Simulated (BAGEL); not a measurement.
**HF/6-31G(d) (density fitting with cc-pvqz-jkfit, spherical functions) run of C4H6 (1-butyne)**

Aim: the energy change on altering one bond length of C4H6 (1-butyne) at HF/6-31G* (density fitting with cc-pvqz-jkfit, spherical functions), from 2 runs. 

Program for the calculation: BAGEL 1.2.2.

**Experimental background.**

From NIST CCCBDB, for the gas: dipole moment 0.78 D.

How close the calculation comes is told below.

### 1 Starting point

C4H6 has 10 atoms, charge 0, and is taken as a singlet. SMILES: `C#CCC`. Geometry: relaxed at PBE0-D4/def2-TZVP.

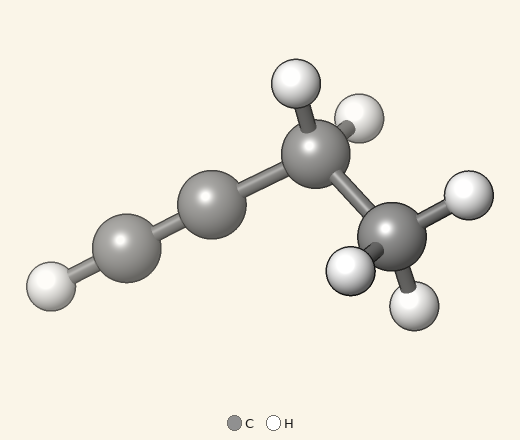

Viewed from a chosen angle; carbon grey, hydrogen white.

### 2 A single-point energy at HF/6-31G(d) (density fitting with cc-pvqz-jkfit, spherical functions)

Contents of input.json:

```json
{ "bagel" : [

{
  "title" : "molecule",
  "basis" : "6-31gs.json",
  "df_basis" : "cc-pvqz-jkfit",
  "angstrom" : true,
  "geometry" : [
    { "atom" : "C", "xyz" : [      -0.710750,       1.680210,      -1.381330 ] },
    { "atom" : "C", "xyz" : [      -0.058400,       0.889370,      -0.756470 ] },
    { "atom" : "C", "xyz" : [       0.705410,      -0.079680,       0.011620 ] },
    { "atom" : "C", "xyz" : [      -0.176980,      -0.989860,       0.861700 ] },
    { "atom" : "H", "xyz" : [      -1.283760,       2.383410,      -1.937480 ] },
    { "atom" : "H", "xyz" : [       1.308110,      -0.680710,      -0.677310 ] },
    { "atom" : "H", "xyz" : [       1.415170,       0.455960,       0.650710 ] },
    { "atom" : "H", "xyz" : [       0.435830,      -1.700320,       1.420050 ] },
    { "atom" : "H", "xyz" : [      -0.763300,      -0.406590,       1.573470 ] },
    { "atom" : "H", "xyz" : [      -0.871330,      -1.551790,       0.235040 ] }
  ]
},

{ "title" : "hf" },

{ "title" : "print", "file" : "orbitals.molden", "orbitals" : true }

]}
```

The basis set 6-31G* is read from a file made from the Basis Set Exchange's data (not shown).

Command:

```bash
BAGEL_NUM_THREADS=1 BAGEL input.json > input.out
```

Standard output:

```text
* using 1 threads per process

  ===============================================================
  ===============================================================

  *** Geometry ***

  { "atom" : "C", "xyz" : [     -1.343123,      3.175137,     -2.610335 ] },
  { "atom" : "C", "xyz" : [     -0.110360,      1.680666,     -1.429521 ] },
  { "atom" : "C", "xyz" : [      1.333032,     -0.150573,      0.021959 ] },
  { "atom" : "C", "xyz" : [     -0.334444,     -1.870564,      1.628377 ] },
  { "atom" : "H", "xyz" : [     -2.425955,      4.503992,     -3.661307 ] },
  { "atom" : "H", "xyz" : [      2.471970,     -1.286355,     -1.279930 ] },
  { "atom" : "H", "xyz" : [      2.674284,      0.861640,      1.229664 ] },
  { "atom" : "H", "xyz" : [      0.823599,     -3.213139,      2.683506 ] },
  { "atom" : "H", "xyz" : [     -1.442428,     -0.768344,      2.973427 ] },
  { "atom" : "H", "xyz" : [     -1.646575,     -2.932458,      0.444161 ] },

  Number of auxiliary basis functions:      730

  Since a DF basis is specified, we compute 2- and 3-index integrals:
    o Being stored without compression. Storage requirement is 0.027 GB

  Number of basis functions:       68
  Number of electrons      :       30

    * METHOD: MOLECULE                             1.29

  *** RHF ***

  === Nuclear Repulsion ===
   103.2099792519

      * DIIS with orbital gradients will be used.

  === RHF iteration (6-31gs.json) ===
      0       -154.79658442          0.01637672           0.12
      1       -154.88841941          0.00495999           0.12
      2       -154.89656879          0.00148493           0.12
      3       -154.89739078          0.00023925           0.12
      4       -154.89741180          0.00010673           0.12
      5       -154.89741550          0.00002503           0.12
      6       -154.89741581          0.00001139           0.12
      7       -154.89741590          0.00000433           0.11
      8       -154.89741593          0.00000183           0.12
      9       -154.89741594          0.00000073           0.12
     10       -154.89741594          0.00000019           0.12
     11       -154.89741594          0.00000009           0.12
     12       -154.89741594          0.00000002           0.12
     13       -154.89741594          0.00000001           0.13
    * SCF iteration converged.

    * Permanent dipole moment:
           (   -0.098558,     0.175895,    -0.142516) a.u.

    * METHOD: HF                                   1.96

    * METHOD: PRINT                                0.02

  ===============================================================
```

Run time: 3.6 s. Hardware: 1 thread of Intel Xeon Platinum 8259CL at 2.50GHz (Skylake/Cascade Lake), shared host; peak memory 0.12 GiB.

### 3 The distorted shape, same level

Contents of input.json:

```json
{ "bagel" : [

{
  "title" : "molecule",
  "basis" : "6-31gs.json",
  "df_basis" : "cc-pvqz-jkfit",
  "angstrom" : "true",
  "geometry" : [
    { "atom" : "C", "xyz" : [   -1.201024,    2.248608,   -1.828034 ] },
    { "atom" : "C", "xyz" : [   -0.548674,    1.457768,   -1.203174 ] },
    { "atom" : "C", "xyz" : [    0.215136,    0.488718,   -0.435084 ] },
    { "atom" : "C", "xyz" : [   -0.667254,   -0.421462,    0.414996 ] },
    { "atom" : "H", "xyz" : [   -1.774034,    2.951808,   -2.384184 ] },
    { "atom" : "H", "xyz" : [    0.817836,   -0.112312,   -1.124014 ] },
    { "atom" : "H", "xyz" : [    0.924896,    1.024358,    0.204006 ] },
    { "atom" : "H", "xyz" : [    0.435830,   -1.700320,    1.420050 ] },
    { "atom" : "H", "xyz" : [   -1.253574,    0.161808,    1.126766 ] },
    { "atom" : "H", "xyz" : [   -1.361604,   -0.983392,   -0.211664 ] }
  ]
},
{
  "title" : "hf"
},
{
  "title" : "print",
  "file" : "orbitals.molden",
  "orbitals" : "true"
}

]}
```

The basis set 6-31G* is read from a file made from the Basis Set Exchange's data (not shown).

Command:

```bash
BAGEL_NUM_THREADS=1 BAGEL input.json > input.out
```

Standard output:

```text
* using 1 threads per process

  ===============================================================
  ===============================================================

  *** Geometry ***

  { "atom" : "C", "xyz" : [     -2.269606,      4.249253,     -3.454484 ] },
  { "atom" : "C", "xyz" : [     -1.036844,      2.754782,     -2.273669 ] },
  { "atom" : "C", "xyz" : [      0.406548,      0.923543,     -0.822190 ] },
  { "atom" : "C", "xyz" : [     -1.260927,     -0.796448,      0.784229 ] },
  { "atom" : "H", "xyz" : [     -3.352438,      5.578109,     -4.505455 ] },
  { "atom" : "H", "xyz" : [      1.545486,     -0.212239,     -2.124079 ] },
  { "atom" : "H", "xyz" : [      1.747800,      1.935756,      0.385515 ] },
  { "atom" : "H", "xyz" : [      0.823599,     -3.213139,      2.683506 ] },
  { "atom" : "H", "xyz" : [     -2.368912,      0.305773,      2.129279 ] },
  { "atom" : "H", "xyz" : [     -2.573059,     -1.858342,     -0.399987 ] },

  Number of auxiliary basis functions:      730

  Since a DF basis is specified, we compute 2- and 3-index integrals:
    o Being stored without compression. Storage requirement is 0.027 GB

  Number of basis functions:       68
  Number of electrons      :       30

    * METHOD: MOLECULE                             1.28

  *** RHF ***

  === Nuclear Repulsion ===
   101.0013685182

      * DIIS with orbital gradients will be used.

  === RHF iteration (6-31gs.json) ===
      0       -154.63959694          0.01641250           0.12
      1       -154.73797298          0.00620090           0.12
      2       -154.75101711          0.00223901           0.12
      3       -154.75299042          0.00066793           0.12
      4       -154.75315670          0.00017943           0.13
      5       -154.75317115          0.00006488           0.13
      6       -154.75317334          0.00002394           0.12
      7       -154.75317375          0.00000446           0.12
      8       -154.75317377          0.00000194           0.12
      9       -154.75317377          0.00000114           0.12
     10       -154.75317377          0.00000059           0.12
     11       -154.75317377          0.00000034           0.12
     12       -154.75317377          0.00000010           0.12
     13       -154.75317377          0.00000004           0.12
     14       -154.75317377          0.00000001           0.12
     15       -154.75317377          0.00000000           0.12
    * SCF iteration converged.

    * Permanent dipole moment:
           (    0.219726,    -0.313131,     0.250263) a.u.

    * METHOD: HF                                   2.24

    * METHOD: PRINT                                0.02

  ===============================================================
```

It took 3.9 s on 1 thread of Intel Xeon Platinum 8259CL at 2.50GHz (Skylake/Cascade Lake), shared host; peak memory 0.12 GiB.

### 4 Summary of results

At HF/6-31G* (density fitting with cc-pvqz-jkfit, spherical functions):

| quantity | value |
| --- | --- |
| first shape: total energy | -154.89742 Eh |
| first shape: dipole moment | 0.63 D |
| first shape: HOMO energy | -10.19 eV |
| first shape: LUMO energy | 5.77 eV |
| first shape: HOMO–LUMO gap | 15.96 eV |
| distorted shape: total energy | -154.75317 Eh |
| distorted shape: dipole moment | 1.16 D |
| distorted shape: HOMO energy | -9.99 eV |
| distorted shape: LUMO energy | 2.37 eV |
| distorted shape: HOMO–LUMO gap | 12.37 eV |
| energy change with the C4–H8 bond stretched from 1.092 to 1.965 Å | 3.925 eV |

With the C4–H8 bond stretched from 1.092 to 1.965 Å the energy rises by 3.93 eV (91 kcal/mol). The first shape isn't relaxed at this level, so the change isn't measured from a minimum. A restricted reference can't describe the breaking bond well at this length. The measured dipole moment is 0.78 D (NIST CCCBDB); the computed value is 0.15 D (20 %) too low.
